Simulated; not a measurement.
# Monolayer T-CdI2, strain +3 %: surface electronic structure, part 2 of 2

Aim: the bands that angle-resolved photoemission would see on monolayer T-CdI2, strain +3 %, and the vacuum level. Spin–orbit coupling is left out of the bands unless a step names it.

DFT, PBEsol, plane-wave PAW, scalar-relativistic; PAW set soft_1.

So far, gap on the k-mesh (eV): step 2 (relaxation) 2.59.

## 3. Bands by layer

The main run: bands along the zone's path, the projected DOS and the planar potential.

Contents of input.yaml:

```yaml
crystal:
  lattice:
    - [4.3713200002, 0.0, 0.0]
    - [-2.1856600001, 3.7856741682, 0.0]
    - [0.0, 0.0, 18.4185256]
  atoms:
    - { symbol: I, position: [0.3333333333, 0.6666666667, 0.5885784077] }
    - { symbol: Cd, position: [0.0, 0.0, 0.5] }
    - { symbol: I, position: [0.6666666667, 0.3333333333, 0.4114215923] }
kpoints:
  mp_grid: { grid: [6, 6, 1] }
scf:
  occupations: { method: fermi_dirac, width: 0.02 }
  n_extra_bands: 8
hamiltonian:
  xc: pbesol
  pseudopotentials: { kind: paw, paw: { folder: soft_1 }, xc_functional: pbe }
output:
  forces: true
  write_potential: true
  volumetric_format: []
  dos:
    projected: true
    de: 0.05
    e_range: [-30, 12]
    method: { smearing: { sigma: 0.12, scheme: gaussian } }
  eigenstates:
    kpoints:
      - [0.33333333, 0.33333333, 0.0]
      - [0.31666667, 0.31666667, 0.0]
      - [0.3, 0.3, 0.0]
      - [0.28333333, 0.28333333, 0.0]
      - [0.26666667, 0.26666667, 0.0]
      - [0.25, 0.25, 0.0]
      # [... 40 more points ...]
      - [0.36666667, 0.26666667, 0.0]
      - [0.35, 0.3, 0.0]
    e_range: [-8.0, 6.0]
    unfold:
      supercell_matrix: [[1, 0, 0], [0, 1, 0], [0, 0, 1]]
      layers:
        axis: 3
        edges: [0.194249, 0.433566, 0.467424, 0.532576, 0.566434, 0.805751]
```

The run is started by

```sh
> dft run input.yaml --threads 4 --pin off --max-ram 11264MiB --backend cpu --events-out ev --progress --plain --runs-dir out
```

Numbers of over 12 decimals in the logs are rounded to 6 here.

Log:

```text
[...]
Crystal: 3 atoms, lattice volume = 304.797 Å³
Basis set: ecut = 420 eV, 5983 PW (Γ), exchange–correlation on 60×60×250 points (8 copies of the dense FFT grid, shifted against one another)
Bands: 35, of which v1, the nominal top of the filled ones, is band 27 counted from 1 (26 counted from 0)
Symmetry: 12 space group operations
[...]
k-points: 7 of 36
[...]
SCF iter   7: F=-23050.514290 eV  HF=-23050.514290 eV  |F-HF|=4.78e-8  |Δ(HF+E_count)|=   7.80e-8  Δρ=4.45e-6  dr2=9.19e-8  ethr=1.85e-10  ⟨swp⟩=19.1  Hψ=2151  notcnv=0
SCF 1 converged in 7 iterations: F = -23050.514290 eV  dr2 = 9.19e-8
[...]
NSCF: frozen V_eff on 48 k-points
[...]
SCF converged after 7 iterations
Free energy (F): -23050.514290 eV
[...]
Internal energy: -23050.514290 eV  (E = F + TS)
E sigma→0 (E₀):  -23050.514290 eV
Fermi energy:    -0.827522 eV
[...]
--- Forces (eV/Å), atoms counted from 1 ---
  atom   1  I      0.00000000     0.00000000     0.01681155
  atom   2  Cd     0.00000000     0.00000000     0.00000000
  atom   3  I     -0.00000000    -0.00000000    -0.01681155
  max |Σ_I F_I| component: 1.85e-17 eV/Å
--- Band table (eV; the first three rows and the last of 7) ---
  k-point 0: bands = [... 23 lower, -2.4459, -2.4459, -2.1772, -2.1772, 0.6415, 2.2232, 3.9644, 3.9644, ... 4 higher]
  k-point 1: bands = [... 23 lower, -2.8039, -2.7185, -2.5243, -2.1282, 1.1345, 2.8788, 3.6475, 4.2469, ... 4 higher]
  k-point 2: bands = [... 23 lower, -3.3103, -3.2961, -2.3976, -2.1898, 0.7943, 3.1101, 4.3056, 4.8910, ... 4 higher]
  k-point 6: bands = [... 23 lower, -4.3183, -3.8863, -2.4759, -2.4759, 1.1977, 4.3802, 4.3802, 5.4982, ... 4 higher]
```

The job ended after 19 s (4 threads of Intel Xeon at 2.50GHz (Skylake/Cascade Lake), shared host; peak memory 0.71 GiB; 54 s of CPU time).

The column dr2 measures how far the density is from self-consistency, as an energy; F and HF (Harris–Foulkes) agree once it is small.

Numbers from this step:

| Item | Value |
| --- | --- |
| free energy | -23050.5143 eV |
| zero of energy | valence-band maximum |
| share of occupied states in no projected shell | 0.0093 of the occupied states in the window |

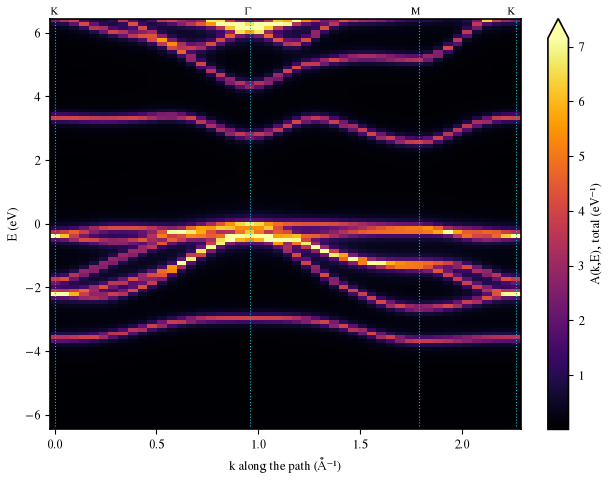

A(k,E), total over k along the path and E. Zero: valence-band maximum.

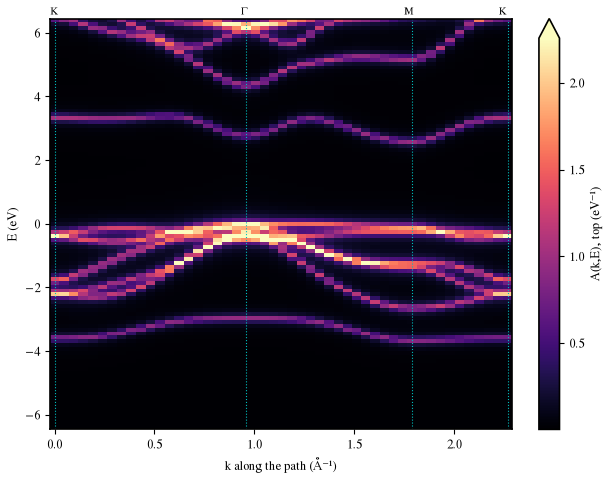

A(k,E), top over k along the path and E. Zero: valence-band maximum.

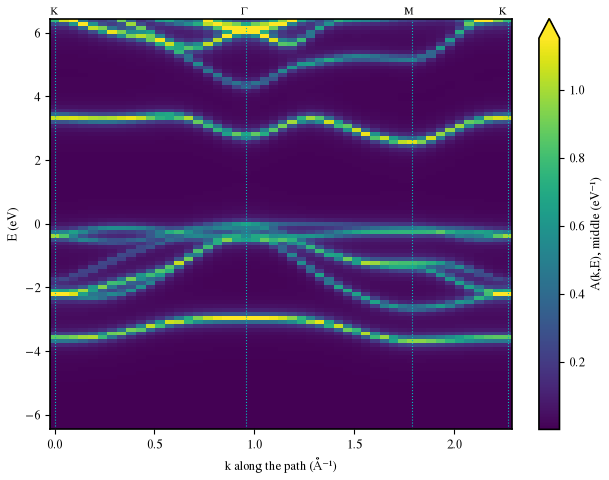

A(k,E), middle over k along the path and E. Zero: valence-band maximum.

Peaks of A(k,E) at the labelled points: for each region the eleven nearest the zero at most, each over 6 % of that point's highest, and the highest may be left out; weight and spread sum the levels within three half widths or 0.3 eV, so near peaks share levels. Peaks of the spectral function, the first 40 of 58 rows:

| point | weight on | E (eV) | A (1/eV) | weight near the peak | rms spread of levels (eV) |
| --- | --- | --- | --- | --- | --- |
| K | total | -3.6 | 3.991 | 1 | 0 |
| K | total | -2.2 | 8.009 | 2 | 0 |
| K | total | -1.76 | 4.278 | 1 | 0 |
| K | total | -0.34 | 7.905 | 2 | 0 |
| K | total | 3.32 | 3.974 | 1 | 0 |
| K | top | -3.6 | 0.878 | 0.219 | 0 |
| K | top | -2.2 | 2.264 | 0.563 | 0 |
| K | top | -1.76 | 1.538 | 0.365 | 0 |
| K | top | -0.34 | 2.55 | 0.645 | 0 |
| K | top | 3.32 | 1.062 | 0.267 | 0 |
| K | middle | -3.6 | 1.011 | 0.254 | 0 |
| K | middle | -2.2 | 1.616 | 0.409 | 0 |
| K | middle | -1.76 | 0.209 | 0.037 | 0 |
| K | middle | -0.34 | 1.089 | 0.275 | 0 |
| K | middle | 3.32 | 1.081 | 0.272 | 0 |
| Γ | total | -2.96 | 3.95 | 1 | 0 |
| Γ | total | -0.48 | 5.728 | 3 | 0.082 |
| Γ | total | -0.32 | 9.311 | 5 | 0.172 |
| Γ | total | -0.06 | 8.665 | 4 | 0.134 |
| Γ | total | 2.76 | 3.964 | 1 | 0 |
| Γ | total | 4.36 | 3.977 | 1 | 0 |
| Γ | total | 6.12 | 11.68 | 4 | 0.061 |
| Γ | top | -2.96 | 0.949 | 0.24 | 0 |
| Γ | top | -0.32 | 3.241 | 1.702 | 0.169 |
| Γ | top | -0.06 | 3.025 | 1.405 | 0.134 |
| Γ | top | 2.76 | 0.874 | 0.22 | 0 |
| Γ | top | 4.36 | 1.12 | 0.282 | 0 |
| Γ | top | 6.14 | 2.504 | 0.939 | 0.064 |
| Γ | middle | -2.96 | 1.171 | 0.297 | 0 |
| Γ | middle | -0.48 | 0.658 | 0.265 | 0.087 |
| Γ | middle | -0.32 | 0.674 | 0.463 | 0.189 |
| Γ | middle | -0.06 | 0.839 | 0.327 | 0.131 |
| Γ | middle | 2.76 | 0.941 | 0.238 | 0 |
| Γ | middle | 4.36 | 0.508 | 0.127 | 0 |
| Γ | middle | 6.1 | 2.943 | 0.785 | 0.033 |
| M | total | -3.68 | 4 | 1 | 0 |
| M | total | -2.64 | 3.982 | 1 | 0 |
| M | total | -1.36 | 4.953 | 2 | 0.074 |
| M | total | -1.24 | 4.978 | 2 | 0.074 |
| M | total | -0.24 | 5.097 | 2 | 0.067 |

The DOS has structure finer than the step of the table below, so its rows give means over 2 eV, whole bins alone (the curve runs from -13.6 to 7.43 eV). Peaks (eV: height): total -11.2: 11.4, -7.2: 32.3, 6.5: 8.51, 7.1: 8.60; I 5p -2.4: 3.14, -1.8: 4.61, -1.3: 6.51, -0.2: 7.70; Cd 4d -7.2: 31.6; I 5s -11.2: 10.9; Cd 5s -11.7: 0.237, -3.6: 1.54, 3.1: 1.82.

* holds the states left over by the projection beside any projected weight of its own. DOS against E, zero at the valence-band maximum; means over each step; values in states/eV/cell:

| E (eV) | total | I 5p | Cd 4d | I 5s | Cd 5s | Cd 5p* |
| --- | --- | --- | --- | --- | --- | --- |
| -12 | 1.96 | 0.00948 | 0.0446 | 1.84 | 0.0608 | 0.00308 |
| -10 | 0.0438 | 8.7e-5 | 0.00148 | 0.0421 | 7.9e-5 | 7.5e-5 |
| -8 | 4.56 | 0.0709 | 4.45 | 0.0341 | 0.00175 | 0.00296 |
| -6 | 0.438 | 0.00565 | 0.423 | 0.00942 | 3.4e-4 | 2.3e-4 |
| -4 | 0.907 | 0.529 | 0.00848 | 0.0353 | 0.327 | 0.00604 |
| -2 | 2.48 | 2.33 | 0.0179 | 0.0133 | 0.0318 | 0.0867 |
| 0 | 2.61 | 2.53 | 0.0493 | 0.00150 | 0.00237 | 0.0253 |
| 2 | 0.296 | 0.108 | 3.8e-4 | 0.00556 | 0.151 | 0.0311 |
| 4 | 0.816 | 0.279 | 5.2e-4 | 0.0153 | 0.359 | 0.162 |
| 6 | 3.15 | 0.0683 | 3.7e-4 | 0.00275 | 0.0237 | 3.06 |

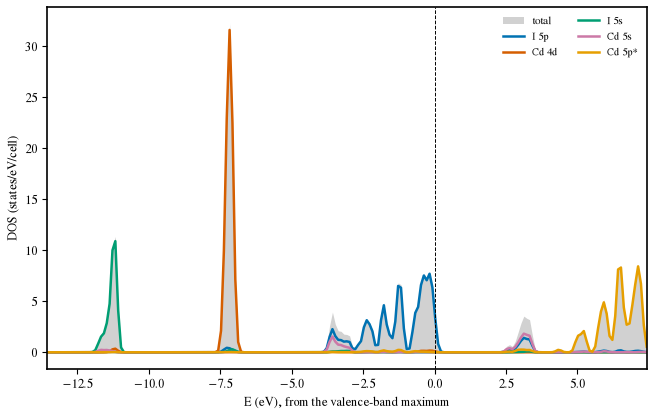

DOS, plotted against E.

This run's widths, added to any smearing of the DOS itself: Gaussian 0.1 eV, Lorentzian 0.2 eV plus 0.05 an eV of depth. Table of intensity by binding energy, zero at the valence-band maximum; values in % of the maximum within 13 eV:

| binding energy (eV) | 21.2 eV | 60 eV | 250 eV | 1486.7 eV | 8047.8 eV |
| --- | --- | --- | --- | --- | --- |
| -1 | 2.42 | 0.201 | 0.446 | 0.673 | 2.23 |
| 0 | 63.1 | 2.03 | 8.15 | 14.1 | 53.3 |
| 1 | 40.3 | 1.09 | 5.05 | 8.88 | 34.3 |
| 2 | 32.7 | 1.06 | 4.32 | 7.43 | 28.4 |
| 3 | 16.8 | 1.02 | 3.44 | 5.14 | 21.9 |
| 4 | 5.67 | 1.08 | 1.90 | 2.45 | 7.96 |
| 5 | 1.67 | 1.93 | 2.10 | 2.20 | 2.83 |
| 6 | 2.80 | 6.39 | 6.50 | 6.56 | 5.48 |
| 7 | 29.6 | 80.2 | 80.3 | 80.3 | 56.4 |
| 8 | 5.05 | 13.2 | 13.3 | 13.4 | 10.7 |
| 9 | 1.16 | 2.81 | 3.15 | 3.22 | 5.18 |
| 10 | 0.533 | 1.35 | 2.34 | 2.53 | 10.5 |
| 11 | - | 2.21 | 9.92 | 11.3 | 76.1 |
| 12 | - | 0.944 | 4.00 | 4.56 | 30.2 |
| 13 | - | 0.381 | 0.974 | 1.09 | 5.99 |

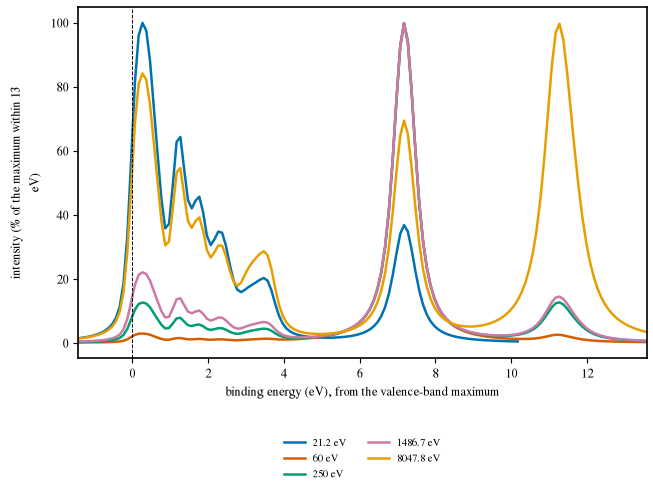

Intensity, plotted against binding energy.

Maxima picked by a test of local sharpness, so broad peaks and shoulders can be missing; peaks within 0.45 eV of a curve's cut are left out. Valence peaks, by row:

| photon energy (eV) | binding energy (eV) | height (% of the maximum within 13 eV) | main shell | its share (%) |
| --- | --- | --- | --- | --- |
| 21.2 | 7.199 | 36.91 | Cd 4d | 92.55 |
| 21.2 | 3.499 | 20.32 | I 5p | 98.29 |
| 21.2 | 2.299 | 35.12 | I 5p | 99.15 |
| 21.2 | 1.749 | 46.07 | I 5p | 99.28 |
| 21.2 | 1.249 | 65.86 | I 5p | 99.45 |
| 21.2 | 0.2993 | 100 | I 5p | 99.46 |
| 60 | 7.199 | 100 | Cd 4d | 99.91 |
| 250 | 11.25 | 12.74 | I 5s | 88.77 |
| 250 | 7.199 | 100 | Cd 4d | 99.23 |
| 250 | 3.499 | 4.501 | I 5p | 49.96 |
| 250 | 2.299 | 4.676 | I 5p | 83.82 |
| 250 | 1.749 | 5.837 | I 5p | 88.2 |
| 250 | 1.249 | 8.04 | I 5p | 91.7 |
| 250 | 0.2493 | 12.64 | I 5p | 88.45 |
| 1487 | 11.25 | 14.57 | I 5s | 89.9 |
| 1487 | 7.199 | 100 | Cd 4d | 98.89 |
| 1487 | 3.499 | 6.584 | I 5p | 62.93 |
| 1487 | 2.299 | 8.016 | I 5p | 90.1 |
| 1487 | 1.749 | 10.21 | I 5p | 92.89 |
| 1487 | 1.249 | 14.29 | I 5p | 95.03 |
| 1487 | 0.2993 | 22.08 | I 5p | 93.41 |
| 8048 | 11.25 | 100 | I 5s | 98.04 |
| 8048 | 7.199 | 69.49 | Cd 4d | 90.95 |
| 8048 | 3.499 | 28.67 | I 5p | 58.07 |
| 8048 | 2.299 | 30.8 | I 5p | 94.21 |
| 8048 | 1.749 | 39.48 | I 5p | 96.54 |
| 8048 | 1.249 | 55.9 | I 5p | 97.63 |
| 8048 | 0.2993 | 84.22 | I 5p | 98.4 |

From the valence-band maximum. Planar mean, electrostatic potential against z:

| z (Å) | planar mean, electrostatic potential (eV) |
| --- | --- |
| 0 | 6.52 |
| 2 | 6.52 |
| 4 | 6.52 |
| 6 | 6.06 |
| 8 | -3.31 |
| 10 | -1.79 |
| 12 | 4.90 |
| 14 | 6.52 |
| 16 | 6.52 |
| 18 | 6.52 |

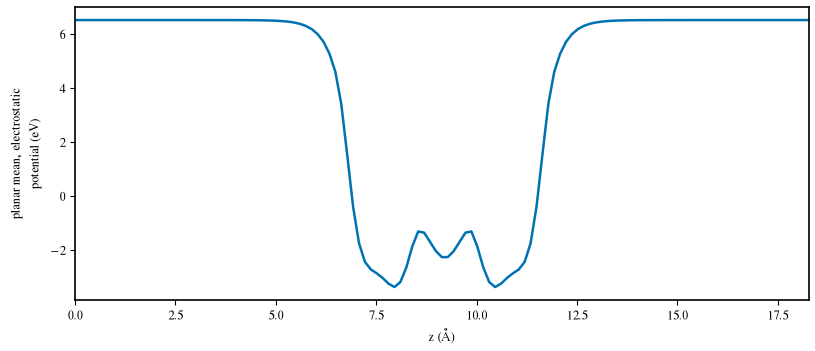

Planar mean, electrostatic potential, plotted against z.

Sums over each group's atoms; left-over states aren't shared out by site. Site centres, by row:

| group | element | shell | occupied states | centre of occupied part (eV) | centre up to the window's top (eV) |
| --- | --- | --- | --- | --- | --- |
| layer 1 | I | 5s | 1.974 | -10.99 | -10.82 |
| layer 1 | I | 5p | 5.481 | -1.352 | -0.9464 |
| layer 2 | Cd | 5s | 0.8493 | -4.547 | -0.1791 |
| layer 2 | Cd | 4d | 9.993 | -7.128 | -7.125 |
| layer 3 | I | 5s | 1.974 | -10.99 | -10.82 |
| layer 3 | I | 5p | 5.481 | -1.352 | -0.9464 |

Recipe: projected DOS times atomic cross section and asymmetry factor (linear light, 30° from the polarisation), occupied states only, Fermi edge at 77 K, a Lorentzian width of 0.2 eV growing by 0.05 eV per eV of binding energy, and a resolution of 0.1 eV. Each atom is damped by exp[−depth/(λ cos θ)], θ = 30° from the normal, λ from the universal curve. Curves are cut 10 eV under the photon energy, above any shell that the free atom's threshold puts out of reach, or at the lower edge of the window: 10.2 eV at 21.2 eV, 13.6 eV at 60 eV, 13.6 eV at 250 eV, 13.6 eV at 1486.7 eV and 13.6 eV at 8047.8 eV. A star in tables and legends marks shells that hold the states left over by the projection (0.9 % of the filled ones), a stand-in for orbitals that the files don't project on. Matrix elements of the solid and inelastic losses aren't modelled, nor non-dipole terms, which matter above 3 keV.

Share of each shell in the spectrum's area (%), by photon energy:

| shell | 21.2 eV | 60 eV | 250 eV | 1486.7 eV | 8047.8 eV |
| --- | --- | --- | --- | --- | --- |
| I 5s | 0.0 | 1.7 | 11.5 | 11.6 | 37.9 |
| I 5p | 83.8 | 2.6 | 14.7 | 23.7 | 41.4 |
| Cd 5s | 0.0 | 0.2 | 1.0 | 1.0 | 3.0 |
| Cd 4d | 16.0 | 95.5 | 72.8 | 63.6 | 17.7 |

Cross sections used, in Mb an electron:

| shell | 21.2 eV | 60 eV | 250 eV | 1486.7 eV | 8047.8 eV |
| --- | --- | --- | --- | --- | --- |
| I 5s | - | 0.063 | 0.016 | 9.6e-4 | 3.8e-5 |
| I 5p | 1.9 | 0.062 | 0.0097 | 7.5e-4 | 1.8e-5 |
| Cd 5s | 0.0084 | 0.029 | 0.0063 | 3.6e-4 | 1.4e-5 |
| Cd 4d | 0.96 | 2.1 | 0.064 | 0.0026 | 1.1e-5 |

Regions along c: top from 10.4 to 14.8 Å, middle from 8.6 to 9.8 Å.

States with weight above 0.08 nearest the zero at K of the zone, within the window kept, -3.7 to 6.5 eV (levels that the program groups as degenerate share a row):

| E (eV) | weight, total | weight, top | weight, middle |
| --- | --- | --- | --- |
| -3.61 | 1.00 | 0.22 | 0.25 |
| -2.19 | 2.00 | 0.56 | 0.41 |
| -1.76 | 1.00 | 0.36 | 0.04 |
| -0.35 | 2.00 | 0.65 | 0.28 |
| 3.33 | 1.00 | 0.27 | 0.27 |

States with weight above 0.08 nearest the zero at Γ of the zone, within the window kept, -3.7 to 6.5 eV (levels that the program groups as degenerate share a row):

| E (eV) | weight, total | weight, top | weight, middle |
| --- | --- | --- | --- |
| -2.97 | 1.00 | 0.24 | 0.30 |
| -0.49 | 1.00 | 0.30 | 0.14 |
| -0.32 | 2.00 | 0.70 | 0.13 |
| -0.05 | 2.00 | 0.70 | 0.20 |
| 2.77 | 1.00 | 0.22 | 0.24 |
| 4.35 | 1.00 | 0.28 | 0.13 |
| 6.09 | 2.00 | 0.34 | 0.71 |
| 6.16 | 1.00 | 0.25 | 0.03 |
| 6.24 | 1.00 | 0.35 | 0.04 |

States with weight above 0.08 nearest the zero at M of the zone, within the window kept, -3.7 to 6.5 eV (levels that the program groups as degenerate share a row):

| E (eV) | weight, total | weight, top | weight, middle |
| --- | --- | --- | --- |
| -3.67 | 1.00 | 0.23 | 0.25 |
| -2.65 | 1.00 | 0.30 | 0.15 |
| -1.38 | 1.00 | 0.30 | 0.13 |
| -1.23 | 1.00 | 0.31 | 0.17 |
| -0.24 | 1.00 | 0.29 | 0.18 |
| -0.11 | 1.00 | 0.38 | 0.06 |
| 2.59 | 1.00 | 0.24 | 0.28 |
| 5.19 | 1.00 | 0.29 | 0.14 |

The largest force component on a free atom is 0.017 eV/Å, so the atoms are at rest for these settings too.

## 4. Summary of results

| Quantity | Value |
| --- | --- |
| ionisation potential | 6.52 eV |
| electron affinity (Kohn–Sham) | 3.94 eV |

The valence top of monolayer T-CdI2, strain +3 % lies 6.52 eV below the vacuum and the lowest empty level 3.94 eV. The gap on the path is indirect, from a point between Γ and M to M. At 21.2 eV the valence spectrum has its highest listed peaks within 9.75 eV at 0.3 eV (I 5p), 1.2 eV (I 5p), 1.7 eV (I 5p), 2.3 eV (I 5p) and 7.2 eV (Cd 4d). At 1486.7 eV the valence spectrum has its highest listed peak within 13 eV at 7.2 eV (Cd 4d). The shell named is the one with most of the intensity, cross sections included, not always the one with most states there. In the main run, from 1486.7 eV towards hard X-rays the I 5s share grows by 26 points, as its cross section falls more slowly with photon energy than those of the shells it gains on. The strain counts from the parent's lattice, not from this functional's own. Semilocal functionals put filled localised shells such as Cd 4d too near the top of the filled states. Spin–orbit coupling is left out, which matters for the heavy atoms here. The affinity uses the Kohn–Sham gap, which is too small, so the true affinity is lower and the true ionisation potential usually higher.

[Logs are printed without paths, hosts, clocks, repeated set-up lines and the standing remarks that a program may print on its own settings, such as how far it seeks lower states.]

[Hosts, paths, dates, database ids (printed as entryN), source tags and the programs' standing remarks are cut or masked in the printed files.]

[Maps of the electrostatic potential energy from the program leave out the sawtooth potential of an applied field or a dipole correction, so their vacuum need not be flat; work functions include it.]
